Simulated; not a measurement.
# CsFe₂P₂: what the fields show

Input

```
crystal:
  lattice:
    - [-1.89130832, 1.89130832, 7.12744605]
    - [1.89130832, -1.89130832, 7.12744605]
    - [1.89130832, 1.89130832, -7.12744605]
  atoms:
    - { symbol: Cs, position: [0.0, 0.0, 0.0] }
    - { symbol: Fe, position: [0.75, 0.25, 0.5], spin: 0.2 }
    - { symbol: Fe, position: [0.25, 0.75, 0.5], spin: 0.2 }
    - { symbol: P, position: [0.32516945, 0.32516945, 0.0] }
    - { symbol: P, position: [0.67483055, 0.67483055, 0.0] }
basis:
  ecutwfc: 420
kpoints:
  mp_grid: { grid: [14, 14, 14] }
hamiltonian:
  xc: pbesol
scf:
  occupations: { method: gaussian, width: 0.1 }
output:
  forces: true
  stress: true
  eigenvalues: true
  populations: true
  write_density: true
  write_potential: true
  elf: true
  volumetric_format: npy
magnetization:
  spin_polarized: true
relax:
  adjacent_minimum: "off"
  f_tol: 0.01
  max_steps: 80
  cell: { stress_tol: 0.05 }
```

Run with:

```sh
dft run input.yaml --threads 1 --pin off --max-ram 2560MiB --backend cpu --events-out ev --progress --plain --runs-dir out
```

Below, planes, directions and counts refer to the conventional cell (a = 3.76 Å, b = 3.76 Å, c = 13.91 Å, α = 90.00°, β = 90.00°, γ = 90.00°).

The fields are those of the run's last geometry, not of the input's.

Space group I4/mmm; a structure from a database of computed crystals, not necessarily the ambient phase; started from the database_139 prototype, which need not be the ambient phase; the program warned that a starting moment wasn't kept; spin-polarised, but the moments vanished.

Level of theory: DFT PBEsol, scalar-relativistic, plane waves, PAW.

The density is the valence pseudo-density of a PAW calculation; it isn't the true density close to the nuclei.

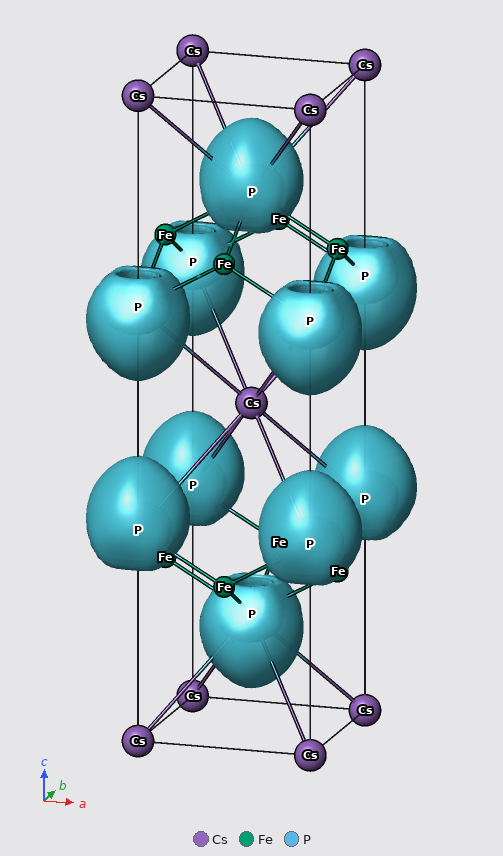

Figure 1. Isosurface of the electron localisation function at 0.7 (cyan), seen slightly off an axis. Core shells and regions of very low density are left out. Sticks mark near contacts.

Where are the electrons localised?

The surface consists of four regions wrapped around P (the valence shell of each), counted in one cell of 10 atoms. Any copies at cell faces, edges or corners count once. Profiles from the grid: Fe–P (2.16 Å): the ELF peaks at about 0.75 in the valence shell of P, 0.8 Å from its nucleus, and is about 0.50 at the midpoint. Cs–P (3.59 Å): the ELF is about 0.05 at the midpoint (no localised pair shows between them).

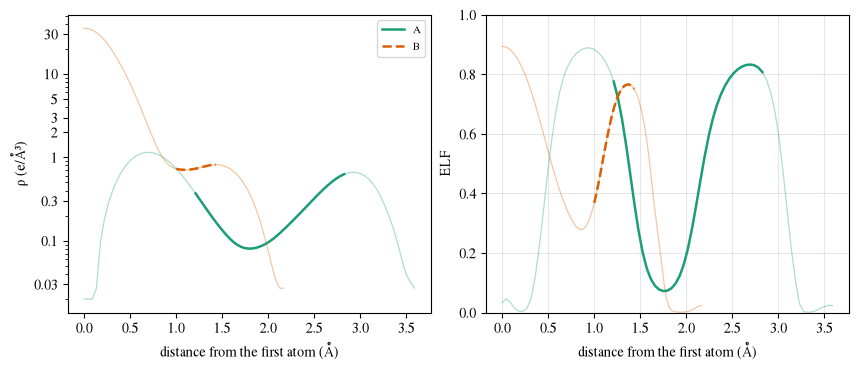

Figure 2. Valence charge density (pseudo) and ELF along straight lines between neighbouring atoms. Thin, pale parts lie inside the atomic spheres.

Which curve belongs to which contact (Cs–P and Fe–P)? The first atom named is at distance zero.

Curve A: Cs–P (3.59 Å): ρ is about 0.08 e/Å³ halfway; the ELF is about 0.05 at the midpoint; no shared electron pair shows on this line. Curve B: Fe–P (2.16 Å): ρ is about 0.71 e/Å³ halfway; the ELF peaks at about 0.75 in the valence shell of P, 0.8 Å from its nucleus, and is about 0.50 at the midpoint.

Does the calculation make it a metal, or give it a gap?

It is gapless in this calculation (a metal or semimetal).

The PBEsol cell relaxation behind this (5 atoms in its input) took 17 min on one thread of Arm Neoverse V1, with a peak memory of 1.2 GiB. The host was shared, and the program was a development build.
